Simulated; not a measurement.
# CN (quartet): PBE, BLYP, r2SCAN, B97M-V, PBE0, B3LYP over vertical spin and charge gaps, def2-QZVPP

Aim: run CN (quartet) with these functionals over vertical spin and charge gaps, and hold them against the top wave-function level at the same points.

Program: an electronic-structure code, Gaussian basis. Level of theory: def2-QZVPP, all electrons in the functionals. These are calculated values, not measurements.

To be run: PBE, BLYP, r2SCAN, B97M-V, PBE0, B3LYP, at charge 0, quartet; charge 0, doublet; charge 0, sextet; charge 1, triplet; charge 1, quintet.

**1. The geometry**

The geometry is a PBE0/def2-TZVP stationary point (not a proven minimum).

2 atoms, charge 0, spin multiplicity 4.

Atoms are counted from 1 here; the program's logs count them from 0.

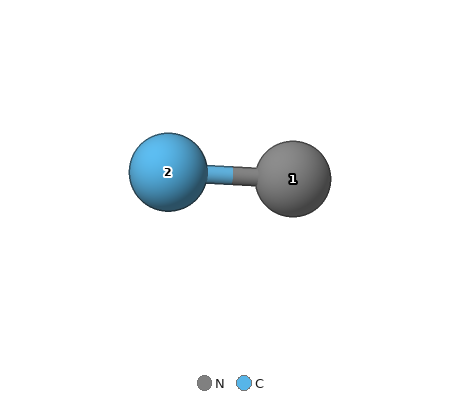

The structure; nitrogen grey, carbon blue; atoms are numbered from 1 in the order of the file.

No dispersion term is added; B97M-V holds VV10 nonlocal correlation. B3LYP takes the VWN-RPA correlation.

The geometry shown and the zero of energy belong to the point charge 0, quartet. The yardstick, UCCSD(T), and other wave-function levels (R restricted, U unrestricted, valence and pair active spaces) come from earlier runs.

**2. PBE, charge 0, quartet**

in.yaml reads:

```yaml
crystal:
  periodic: [false, false, false]
  atoms:
    - {symbol: N, position_ang: [0.000000, 0.000000, 0.000000]}
    - {symbol: C, position_ang: [0.000000, 0.000000, 1.339482]}
basis:
  gaussian: {orbitals: "def2-QZVPP.json"}
magnetization: {spin_polarized: true, initial_magnetization: 3}
hamiltonian: {xc: {name: PBE}}
output: {orbitals: {seedname: orbitals}}
```

Command:

```
$ dft run in.yaml --threads 1 --pin off --events-out ev --progress --plain --max-ram 2393MiB
```

The program printed, shortened:

```text
Functional definition: PBE
  name "PBE"
  cite "Perdew, Burke & Ernzerhof, Phys. Rev. Lett. 77, 3865 (1996) doi:10.1103/PhysRevLett.77.3865"
  parent pbe
[...]
338 factors; their error is unknown
[...]
mean field -2515.82399398 eV, -92.4548264919 hartree, gradient 1.2e-5 eV, S^2 3.756604; 10 other end points of the search recorded, 0 dependent functions left out
reference -2515.82402617 eV, -92.4548276750 hartree; 8, 5 occupied and 106, 109 virtual orbitals, 338 factors
Total energy: -2515.82402617 eV, -92.4548276750 hartree
```

It took 14 s on 1 thread of Arm Neoverse N1, shared host.

From the report: ⟨S²⟩ of the determinant 3.757 (pure quartet: 3.75).

**3. PBE, charge 0, doublet**

Edit in.yaml of step 2 so:

```diff
@@ -7,3 +7,3 @@
   gaussian: {orbitals: "def2-QZVPP.json"}
-magnetization: {spin_polarized: true, initial_magnetization: 3}
+magnetization: {spin_polarized: true, initial_magnetization: 1}
 hamiltonian: {xc: {name: PBE}}
```

The command is unchanged.

The program printed, shortened:

```text
Functional definition: PBE
  name "PBE"
  cite "Perdew, Burke & Ernzerhof, Phys. Rev. Lett. 77, 3865 (1996) doi:10.1103/PhysRevLett.77.3865"
  parent pbe
[...]
338 factors; their error is unknown
[...]
mean field -2520.08253857 eV, -92.6113251193 hartree, gradient 1.8e-5 eV, S^2 0.756665; 4 other end points of the search recorded, 0 dependent functions left out
reference -2520.08256765 eV, -92.6113261877 hartree; 7, 6 occupied and 107, 108 virtual orbitals, 338 factors
Total energy: -2520.08256765 eV, -92.6113261877 hartree
```

It took 4.4 s on 1 thread of Arm Neoverse N1, shared host.

From the report: ⟨S²⟩ of the determinant 0.757 (pure doublet: 0.75).

From charge 0, quartet: -98.2 kcal/mol.

**4. PBE, charge 0, sextet**

Edit in.yaml of step 3 so:

```diff
@@ -7,3 +7,3 @@
   gaussian: {orbitals: "def2-QZVPP.json"}
-magnetization: {spin_polarized: true, initial_magnetization: 1}
+magnetization: {spin_polarized: true, initial_magnetization: 5}
 hamiltonian: {xc: {name: PBE}}
```

The command is unchanged.

The program printed, shortened:

```text
Functional definition: PBE
  name "PBE"
  cite "Perdew, Burke & Ernzerhof, Phys. Rev. Lett. 77, 3865 (1996) doi:10.1103/PhysRevLett.77.3865"
  parent pbe
[...]
338 factors; their error is unknown
[...]
mean field -2511.86558507 eV, -92.3093576478 hartree, gradient 3.5e-5 eV, S^2 8.755208; 0 other end points of the search recorded, 0 dependent functions left out
reference -2511.86562020 eV, -92.3093589388 hartree; 9, 4 occupied and 105, 110 virtual orbitals, 338 factors
Total energy: -2511.86562020 eV, -92.3093589388 hartree
```

Wall time 1.8 s (1 thread of Arm Neoverse N1, shared host).

From the report: ⟨S²⟩ of the determinant 8.755 (pure sextet: 8.75).

From charge 0, quartet: +91.3 kcal/mol.

**5. PBE, charge 1, triplet**

Edit in.yaml of step 4 so:

```diff
@@ -7,3 +7,4 @@
   gaussian: {orbitals: "def2-QZVPP.json"}
-magnetization: {spin_polarized: true, initial_magnetization: 5}
+total_charge: 1
+magnetization: {spin_polarized: true, initial_magnetization: 2}
 hamiltonian: {xc: {name: PBE}}
```

Launched as before.

The program printed, shortened:

```text
Functional definition: PBE
  name "PBE"
  cite "Perdew, Burke & Ernzerhof, Phys. Rev. Lett. 77, 3865 (1996) doi:10.1103/PhysRevLett.77.3865"
  parent pbe
[...]
338 factors; their error is unknown
[...]
mean field -2506.81231238 eV, -92.1236533016 hartree, gradient 1.8e-6 eV, S^2 2.003601; 6 other end points of the search recorded, 0 dependent functions left out
reference -2506.81233816 eV, -92.1236542488 hartree; 7, 5 occupied and 107, 109 virtual orbitals, 338 factors
Total energy: -2506.81233816 eV, -92.1236542488 hartree
```

It took 5.5 s on 1 thread of Arm Neoverse N1, shared host.

From the report: ⟨S²⟩ of the determinant 2.004 (pure triplet: 2.00).

From charge 0, quartet: +207.8 kcal/mol.

**6. PBE, charge 1, quintet**

Edit in.yaml of step 5 so:

```diff
@@ -8,3 +8,3 @@
 total_charge: 1
-magnetization: {spin_polarized: true, initial_magnetization: 2}
+magnetization: {spin_polarized: true, initial_magnetization: 4}
 hamiltonian: {xc: {name: PBE}}
```

The command is unchanged.

The program printed, shortened:

```text
Functional definition: PBE
  name "PBE"
  cite "Perdew, Burke & Ernzerhof, Phys. Rev. Lett. 77, 3865 (1996) doi:10.1103/PhysRevLett.77.3865"
  parent pbe
[...]
338 factors; their error is unknown
[...]
mean field -2502.75996619 eV, -91.9747323259 hartree, gradient 2.4e-5 eV, S^2 6.003095; 2 other end points of the search recorded, 0 dependent functions left out
reference -2502.75999858 eV, -91.9747335161 hartree; 8, 4 occupied and 106, 110 virtual orbitals, 338 factors
Total energy: -2502.75999858 eV, -91.9747335161 hartree
```

Wall time 2.5 s (1 thread of Arm Neoverse N1, shared host).

From the report: ⟨S²⟩ of the determinant 6.003 (pure quintet: 6.00).

From charge 0, quartet: +301.3 kcal/mol.

**7. BLYP, charge 0, quartet**

in.yaml reads:

```yaml
crystal:
  periodic: [false, false, false]
  atoms:
    - {symbol: N, position_ang: [0.000000, 0.000000, 0.000000]}
    - {symbol: C, position_ang: [0.000000, 0.000000, 1.339482]}
basis:
  gaussian: {orbitals: "def2-QZVPP.json"}
magnetization: {spin_polarized: true, initial_magnetization: 3}
hamiltonian: {xc: {name: BLYP}}
```

The command is unchanged.

The program printed, shortened:

```text
Functional definition: BLYP
  name "BLYP"
  cite "Becke, Phys. Rev. A 38, 3098 (1988) doi:10.1103/PhysRevA.38.3098"
  cite "Lee, Yang & Parr, Phys. Rev. B 37, 785 (1988) doi:10.1103/PhysRevB.37.785"
[...]
338 factors; their error is unknown
[...]
mean field -2518.46773635 eV, -92.5519822321 hartree, gradient 2.3e-5 eV, S^2 3.754828; 10 other end points of the search recorded, 0 dependent functions left out
reference -2518.46798325 eV, -92.5519913056 hartree; 8, 5 occupied and 106, 109 virtual orbitals, 338 factors
Total energy: -2518.46798325 eV, -92.5519913056 hartree
```

It took 13 s on 1 thread of Arm Neoverse N1, shared host.

From the report: ⟨S²⟩ of the determinant 3.755 (pure quartet: 3.75).

**8. BLYP, charge 0, doublet**

Edit in.yaml of step 7 so:

```diff
@@ -7,3 +7,3 @@
   gaussian: {orbitals: "def2-QZVPP.json"}
-magnetization: {spin_polarized: true, initial_magnetization: 3}
+magnetization: {spin_polarized: true, initial_magnetization: 1}
 hamiltonian: {xc: {name: BLYP}}
```

The command is unchanged.

The program printed, shortened:

```text
Functional definition: BLYP
  name "BLYP"
  cite "Becke, Phys. Rev. A 38, 3098 (1988) doi:10.1103/PhysRevA.38.3098"
  cite "Lee, Yang & Parr, Phys. Rev. B 37, 785 (1988) doi:10.1103/PhysRevB.37.785"
[...]
338 factors; their error is unknown
[...]
mean field -2522.78877052 eV, -92.7107773091 hartree, gradient 4.8e-6 eV, S^2 0.755108; 4 other end points of the search recorded, 0 dependent functions left out
reference -2522.78901088 eV, -92.7107861419 hartree; 7, 6 occupied and 107, 108 virtual orbitals, 338 factors
Total energy: -2522.78901088 eV, -92.7107861419 hartree
```

Run time: 4.9 s. Hardware: 1 thread of Arm Neoverse N1, shared host.

From the report: ⟨S²⟩ of the determinant 0.755 (pure doublet: 0.75).

From charge 0, quartet: -99.6 kcal/mol.

**9. BLYP, charge 0, sextet**

Edit in.yaml of step 8 so:

```diff
@@ -7,3 +7,3 @@
   gaussian: {orbitals: "def2-QZVPP.json"}
-magnetization: {spin_polarized: true, initial_magnetization: 1}
+magnetization: {spin_polarized: true, initial_magnetization: 5}
 hamiltonian: {xc: {name: BLYP}}
```

The command is unchanged.

The program printed, shortened:

```text
Functional definition: BLYP
  name "BLYP"
  cite "Becke, Phys. Rev. A 38, 3098 (1988) doi:10.1103/PhysRevA.38.3098"
  cite "Lee, Yang & Parr, Phys. Rev. B 37, 785 (1988) doi:10.1103/PhysRevB.37.785"
[...]
338 factors; their error is unknown
[...]
mean field -2514.25291218 eV, -92.3970903008 hartree, gradient 3.8e-6 eV, S^2 8.755270; 0 other end points of the search recorded, 0 dependent functions left out
reference -2514.25316170 eV, -92.3970994705 hartree; 9, 4 occupied and 105, 110 virtual orbitals, 338 factors
Total energy: -2514.25316170 eV, -92.3970994705 hartree
```

It took 1.7 s on 1 thread of Arm Neoverse N1, shared host.

From the report: ⟨S²⟩ of the determinant 8.755 (pure sextet: 8.75).

From charge 0, quartet: +97.2 kcal/mol.

**10. BLYP, charge 1, triplet**

Edit in.yaml of step 9 so:

```diff
@@ -7,3 +7,4 @@
   gaussian: {orbitals: "def2-QZVPP.json"}
-magnetization: {spin_polarized: true, initial_magnetization: 5}
+total_charge: 1
+magnetization: {spin_polarized: true, initial_magnetization: 2}
 hamiltonian: {xc: {name: BLYP}}
```

Same command.

The program printed, shortened:

```text
Functional definition: BLYP
  name "BLYP"
  cite "Becke, Phys. Rev. A 38, 3098 (1988) doi:10.1103/PhysRevA.38.3098"
  cite "Lee, Yang & Parr, Phys. Rev. B 37, 785 (1988) doi:10.1103/PhysRevB.37.785"
[...]
338 factors; their error is unknown
[...]
mean field -2509.61721258 eV, -92.2267314828 hartree, gradient 1.7e-6 eV, S^2 2.002898; 8 other end points of the search recorded, 0 dependent functions left out
reference -2509.61741952 eV, -92.2267390875 hartree; 7, 5 occupied and 107, 109 virtual orbitals, 338 factors
Total energy: -2509.61741952 eV, -92.2267390875 hartree
```

It took 6 s on 1 thread of Arm Neoverse N1, shared host.

From the report: ⟨S²⟩ of the determinant 2.003 (pure triplet: 2.00).

From charge 0, quartet: +204.1 kcal/mol.

**11. BLYP, charge 1, quintet**

Edit in.yaml of step 10 so:

```diff
@@ -8,3 +8,3 @@
 total_charge: 1
-magnetization: {spin_polarized: true, initial_magnetization: 2}
+magnetization: {spin_polarized: true, initial_magnetization: 4}
 hamiltonian: {xc: {name: BLYP}}
```

The command is unchanged.

The program printed, shortened:

```text
Functional definition: BLYP
  name "BLYP"
  cite "Becke, Phys. Rev. A 38, 3098 (1988) doi:10.1103/PhysRevA.38.3098"
  cite "Lee, Yang & Parr, Phys. Rev. B 37, 785 (1988) doi:10.1103/PhysRevB.37.785"
[...]
338 factors; their error is unknown
[...]
mean field -2505.43353769 eV, -92.0729842663 hartree, gradient 2.0e-5 eV, S^2 6.003195; 2 other end points of the search recorded, 0 dependent functions left out
reference -2505.43376043 eV, -92.0729924518 hartree; 8, 4 occupied and 106, 110 virtual orbitals, 338 factors
Total energy: -2505.43376043 eV, -92.0729924518 hartree
```

Wall time 2.7 s (1 thread of Arm Neoverse N1, shared host).

From the report: ⟨S²⟩ of the determinant 6.003 (pure quintet: 6.00).

From charge 0, quartet: +300.6 kcal/mol.

**12. r2SCAN, charge 0, quartet**

in.yaml reads:

```yaml
crystal:
  periodic: [false, false, false]
  atoms:
    - {symbol: N, position_ang: [0.000000, 0.000000, 0.000000]}
    - {symbol: C, position_ang: [0.000000, 0.000000, 1.339482]}
basis:
  gaussian: {orbitals: "def2-QZVPP.json"}
magnetization: {spin_polarized: true, initial_magnetization: 3}
hamiltonian: {xc: {name: r2SCAN}}
```

The command is unchanged.

The program printed, shortened:

```text
Functional definition: r2SCAN
  name "r2SCAN"
  cite "Furness, Kaplan, Ning, Perdew & Sun, J. Phys. Chem. Lett. 11, 8208 (2020) doi:10.1021/acs.jpclett.0c02405"
  cite "Furness, Kaplan, Ning, Perdew & Sun, J. Phys. Chem. Lett. 11, 9248 (2020) doi:10.1021/acs.jpclett.0c03077"
  parent r2scan
[...]
338 factors; their error is unknown
[...]
mean field -2517.57430418 eV, -92.5191492054 hartree, gradient 3.7e-5 eV, S^2 3.764693; 3 other end points of the search recorded, 0 dependent functions left out
reference -2517.57431547 eV, -92.5191496203 hartree; 8, 5 occupied and 106, 109 virtual orbitals, 338 factors
Total energy: -2517.57431547 eV, -92.5191496203 hartree
```

Wall time 9.5 s (1 thread of Arm Neoverse N1, shared host).

From the report: ⟨S²⟩ of the determinant 3.765 (pure quartet: 3.75).

**13. r2SCAN, charge 0, doublet**

Edit in.yaml of step 12 so:

```diff
@@ -7,3 +7,3 @@
   gaussian: {orbitals: "def2-QZVPP.json"}
-magnetization: {spin_polarized: true, initial_magnetization: 3}
+magnetization: {spin_polarized: true, initial_magnetization: 1}
 hamiltonian: {xc: {name: r2SCAN}}
```

The command is unchanged.

The program printed, shortened:

```text
Functional definition: r2SCAN
  name "r2SCAN"
  cite "Furness, Kaplan, Ning, Perdew & Sun, J. Phys. Chem. Lett. 11, 8208 (2020) doi:10.1021/acs.jpclett.0c02405"
  cite "Furness, Kaplan, Ning, Perdew & Sun, J. Phys. Chem. Lett. 11, 9248 (2020) doi:10.1021/acs.jpclett.0c03077"
  parent r2scan
[...]
338 factors; their error is unknown
[...]
mean field -2521.39601796 eV, -92.6595945963 hartree, gradient 3.4e-6 eV, S^2 0.770621; 6 other end points of the search recorded, 0 dependent functions left out
reference -2521.39602822 eV, -92.6595949736 hartree; 7, 6 occupied and 107, 108 virtual orbitals, 338 factors
Total energy: -2521.39602822 eV, -92.6595949736 hartree
```

Run time: 14 s. Hardware: 1 thread of Arm Neoverse N1, shared host.

From the report: ⟨S²⟩ of the determinant 0.771 (pure doublet: 0.75).

From charge 0, quartet: -88.1 kcal/mol.

**14. r2SCAN, charge 0, sextet**

Edit in.yaml of step 13 so:

```diff
@@ -7,3 +7,3 @@
   gaussian: {orbitals: "def2-QZVPP.json"}
-magnetization: {spin_polarized: true, initial_magnetization: 1}
+magnetization: {spin_polarized: true, initial_magnetization: 5}
 hamiltonian: {xc: {name: r2SCAN}}
```

Launched as before.

The program printed, shortened:

```text
Functional definition: r2SCAN
  name "r2SCAN"
  cite "Furness, Kaplan, Ning, Perdew & Sun, J. Phys. Chem. Lett. 11, 8208 (2020) doi:10.1021/acs.jpclett.0c02405"
  cite "Furness, Kaplan, Ning, Perdew & Sun, J. Phys. Chem. Lett. 11, 9248 (2020) doi:10.1021/acs.jpclett.0c03077"
  parent r2scan
[...]
338 factors; their error is unknown
[...]
mean field -2514.06417464 eV, -92.3901543241 hartree, gradient 1.9e-5 eV, S^2 8.760033; 0 other end points of the search recorded, 0 dependent functions left out
reference -2514.06418664 eV, -92.3901547650 hartree; 9, 4 occupied and 105, 110 virtual orbitals, 338 factors
Total energy: -2514.06418664 eV, -92.3901547650 hartree
```

It took 4 s on 1 thread of Arm Neoverse N1, shared host.

From the report: ⟨S²⟩ of the determinant 8.760 (pure sextet: 8.75).

From charge 0, quartet: +80.9 kcal/mol.

**15. r2SCAN, charge 1, triplet**

Edit in.yaml of step 14 so:

```diff
@@ -7,3 +7,4 @@
   gaussian: {orbitals: "def2-QZVPP.json"}
-magnetization: {spin_polarized: true, initial_magnetization: 5}
+total_charge: 1
+magnetization: {spin_polarized: true, initial_magnetization: 2}
 hamiltonian: {xc: {name: r2SCAN}}
```

Launched as before.

The program printed, shortened:

```text
Functional definition: r2SCAN
  name "r2SCAN"
  cite "Furness, Kaplan, Ning, Perdew & Sun, J. Phys. Chem. Lett. 11, 8208 (2020) doi:10.1021/acs.jpclett.0c02405"
  cite "Furness, Kaplan, Ning, Perdew & Sun, J. Phys. Chem. Lett. 11, 9248 (2020) doi:10.1021/acs.jpclett.0c03077"
  parent r2scan
[...]
338 factors; their error is unknown
[...]
mean field -2508.27065820 eV, -92.1772465221 hartree, gradient 1.3e-5 eV, S^2 2.012602; 4 other end points of the search recorded, 0 dependent functions left out
reference -2508.27066609 eV, -92.1772468121 hartree; 7, 5 occupied and 107, 109 virtual orbitals, 338 factors
Total energy: -2508.27066609 eV, -92.1772468121 hartree
```

It took 8 s on 1 thread of Arm Neoverse N1, shared host.

From the report: ⟨S²⟩ of the determinant 2.013 (pure triplet: 2.00).

From charge 0, quartet: +214.5 kcal/mol.

**16. r2SCAN, charge 1, quintet**

Edit in.yaml of step 15 so:

```diff
@@ -8,3 +8,3 @@
 total_charge: 1
-magnetization: {spin_polarized: true, initial_magnetization: 2}
+magnetization: {spin_polarized: true, initial_magnetization: 4}
 hamiltonian: {xc: {name: r2SCAN}}
```

Launched as before.

The program printed, shortened:

```text
Functional definition: r2SCAN
  name "r2SCAN"
  cite "Furness, Kaplan, Ning, Perdew & Sun, J. Phys. Chem. Lett. 11, 8208 (2020) doi:10.1021/acs.jpclett.0c02405"
  cite "Furness, Kaplan, Ning, Perdew & Sun, J. Phys. Chem. Lett. 11, 9248 (2020) doi:10.1021/acs.jpclett.0c03077"
  parent r2scan
[...]
338 factors; their error is unknown
[...]
mean field -2504.71630716 eV, -92.0466265305 hartree, gradient 2.5e-5 eV, S^2 6.005809; 4 other end points of the search recorded, 0 dependent functions left out
reference -2504.71631676 eV, -92.0466268834 hartree; 8, 4 occupied and 106, 110 virtual orbitals, 338 factors
Total energy: -2504.71631676 eV, -92.0466268834 hartree
```

Run time: 7.5 s. Hardware: 1 thread of Arm Neoverse N1, shared host.

From the report: ⟨S²⟩ of the determinant 6.006 (pure quintet: 6.00).

From charge 0, quartet: +296.5 kcal/mol.

**17. B97M-V, charge 0, quartet**

in.yaml reads:

```yaml
crystal:
  periodic: [false, false, false]
  atoms:
    - {symbol: N, position_ang: [0.000000, 0.000000, 0.000000]}
    - {symbol: C, position_ang: [0.000000, 0.000000, 1.339482]}
basis:
  gaussian: {orbitals: "def2-QZVPP.json"}
magnetization: {spin_polarized: true, initial_magnetization: 3}
hamiltonian: {xc: {name: B97M-V}}
```

Launched as before.

The program printed, shortened:

```text
Functional definition: B97M-V
  name "B97M-V"
  cite "Mardirossian & Head-Gordon, J. Chem. Phys. 142, 074111 (2015) doi:10.1063/1.4907719"
  cite "Becke, J. Chem. Phys. 107, 8554 (1997) doi:10.1063/1.475007"
  cite "Vydrov & Van Voorhis, J. Chem. Phys. 133, 244103 (2010) doi:10.1063/1.3521275"
  # Of w^i u^j: cxij and so on, Table III.
[...]
  gx(w, u) = cx00 + cx01*u + cx02*u^2 + (cx10 + cx11*u)*w
[...]
  gos(w, u) = cos00 + cos01*u + cos03*u^3 + cos10*w + cos32*w^3*u^2
[...]
      + integral(e_c_pw_mod_opposite_spin*gos(b97_w_opposite, b97_u_opposite)) + vv10(b, c)
338 factors; their error is unknown
[...]
mean field -2518.47469056 eV, -92.5522377945 hartree, gradient 2.7e-5 eV, S^2 3.761331; 4 other end points of the search recorded, 0 dependent functions left out
reference -2518.47473506 eV, -92.5522394302 hartree; 8, 5 occupied and 106, 109 virtual orbitals, 338 factors
Total energy: -2518.47473506 eV, -92.5522394302 hartree
```

It took 13 s on 1 thread of Arm Neoverse N1, shared host.

From the report: ⟨S²⟩ of the determinant 3.761 (pure quartet: 3.75).

**18. B97M-V, charge 0, doublet**

Edit in.yaml of step 17 so:

```diff
@@ -7,3 +7,3 @@
   gaussian: {orbitals: "def2-QZVPP.json"}
-magnetization: {spin_polarized: true, initial_magnetization: 3}
+magnetization: {spin_polarized: true, initial_magnetization: 1}
 hamiltonian: {xc: {name: B97M-V}}
```

The command is unchanged.

The program printed, shortened:

```text
Functional definition: B97M-V
  name "B97M-V"
  cite "Mardirossian & Head-Gordon, J. Chem. Phys. 142, 074111 (2015) doi:10.1063/1.4907719"
  cite "Becke, J. Chem. Phys. 107, 8554 (1997) doi:10.1063/1.475007"
  cite "Vydrov & Van Voorhis, J. Chem. Phys. 133, 244103 (2010) doi:10.1063/1.3521275"
  # Of w^i u^j: cxij and so on, Table III.
[...]
  gx(w, u) = cx00 + cx01*u + cx02*u^2 + (cx10 + cx11*u)*w
[...]
  gos(w, u) = cos00 + cos01*u + cos03*u^3 + cos10*w + cos32*w^3*u^2
[...]
      + integral(e_c_pw_mod_opposite_spin*gos(b97_w_opposite, b97_u_opposite)) + vv10(b, c)
338 factors; their error is unknown
[...]
mean field -2522.46135297 eV, -92.6987449359 hartree, gradient 4.8e-6 eV, S^2 0.762554; 6 other end points of the search recorded, 0 dependent functions left out
reference -2522.46139500 eV, -92.6987464804 hartree; 7, 6 occupied and 107, 108 virtual orbitals, 338 factors
Total energy: -2522.46139500 eV, -92.6987464804 hartree
```

It took 34 s on 1 thread of Arm Neoverse N1, shared host.

From the report: ⟨S²⟩ of the determinant 0.763 (pure doublet: 0.75).

From charge 0, quartet: -91.9 kcal/mol.

**19. B97M-V, charge 0, sextet**

Edit in.yaml of step 18 so:

```diff
@@ -7,3 +7,3 @@
   gaussian: {orbitals: "def2-QZVPP.json"}
-magnetization: {spin_polarized: true, initial_magnetization: 1}
+magnetization: {spin_polarized: true, initial_magnetization: 5}
 hamiltonian: {xc: {name: B97M-V}}
```

The command is unchanged.

The program printed, shortened:

```text
Functional definition: B97M-V
  name "B97M-V"
  cite "Mardirossian & Head-Gordon, J. Chem. Phys. 142, 074111 (2015) doi:10.1063/1.4907719"
  cite "Becke, J. Chem. Phys. 107, 8554 (1997) doi:10.1063/1.475007"
  cite "Vydrov & Van Voorhis, J. Chem. Phys. 133, 244103 (2010) doi:10.1063/1.3521275"
  # Of w^i u^j: cxij and so on, Table III.
[...]
  gx(w, u) = cx00 + cx01*u + cx02*u^2 + (cx10 + cx11*u)*w
[...]
  gos(w, u) = cos00 + cos01*u + cos03*u^3 + cos10*w + cos32*w^3*u^2
[...]
      + integral(e_c_pw_mod_opposite_spin*gos(b97_w_opposite, b97_u_opposite)) + vv10(b, c)
338 factors; their error is unknown
[...]
mean field -2514.85965815 eV, -92.4193878040 hartree, gradient 5.2e-5 eV, S^2 8.761054; 0 other end points of the search recorded, 0 dependent functions left out
reference -2514.85970485 eV, -92.4193895202 hartree; 9, 4 occupied and 105, 110 virtual orbitals, 338 factors
Total energy: -2514.85970485 eV, -92.4193895202 hartree
```

Run time: 6.5 s. Hardware: 1 thread of Arm Neoverse N1, shared host.

From the report: ⟨S²⟩ of the determinant 8.761 (pure sextet: 8.75).

From charge 0, quartet: +83.4 kcal/mol.

[end of part 1 of 2]
